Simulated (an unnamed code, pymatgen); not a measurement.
# Lattice constants of ThPb₃: measured and computed

ThPb₃, cubic, space group Pm3̄m (No. 221), with a = 4.859 Å, as measured (Journal of the Less-Common Metals 92, 85 (1983)). The cell and the atoms were relaxed at zero pressure with four functionals in the unnamed code.

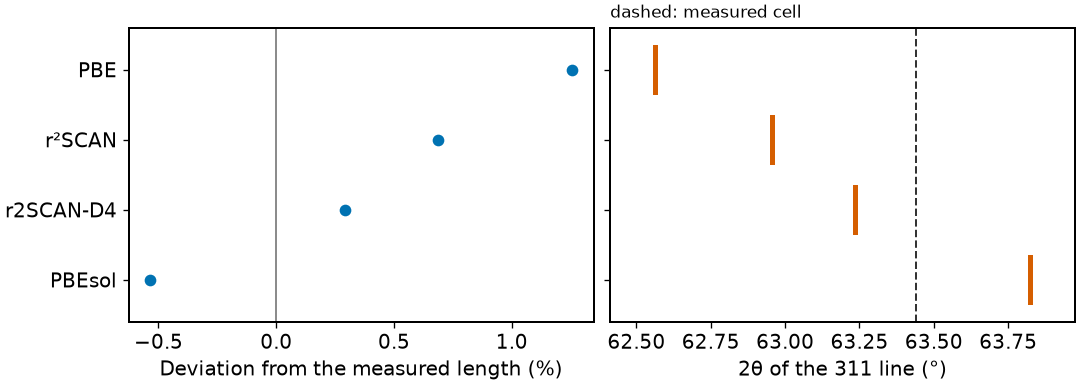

r2SCAN-D4 comes closest to the measured volume (+0.9 %); PBEsol gives the smallest cell (−1.6 %) and PBE the largest (+3.8 %). In a powder pattern that matters: with Cu Kα₁ radiation (1.5406 Å) the (311) line stands at 63.44° for the measured cell and between 62.56° and 63.82° for the computed ones, a smaller cell giving the larger angle. The computed cells leave out thermal expansion and zero-point motion, which usually make a real cell slightly larger; the temperature of the measurement isn't recorded.

```
functional  a (Å)  volume (%)
  measured  4.859            
    PBEsol  4.833        −1.6
 r2SCAN-D4  4.873        +0.9
    r²SCAN  4.892        +2.1
       PBE  4.920        +3.8
```

Run times and hardware (ThPb3), all on 2 threads of Arm Neoverse N1, shared host:

| program | run | level | atoms | k-mesh | cutoff | wall time |
| --- | --- | --- | --- | --- | --- | --- |
| pymatgen | X-ray powder pattern | – | – | – | – | 2.9 s |
| unnamed code | cell relaxation | PBEsol | 4 | 7×7×7 | 420 eV | 23 s |
| unnamed code | cell relaxation | r2SCAN | 4 | 7×7×7 | 500 eV | 50 s |
| unnamed code | cell relaxation | r2SCAN-D4 | 4 | 7×7×7 | 500 eV | 41 s |
| unnamed code | cell relaxation | PBE | 4 | 7×7×7 | 420 eV | 23 s |
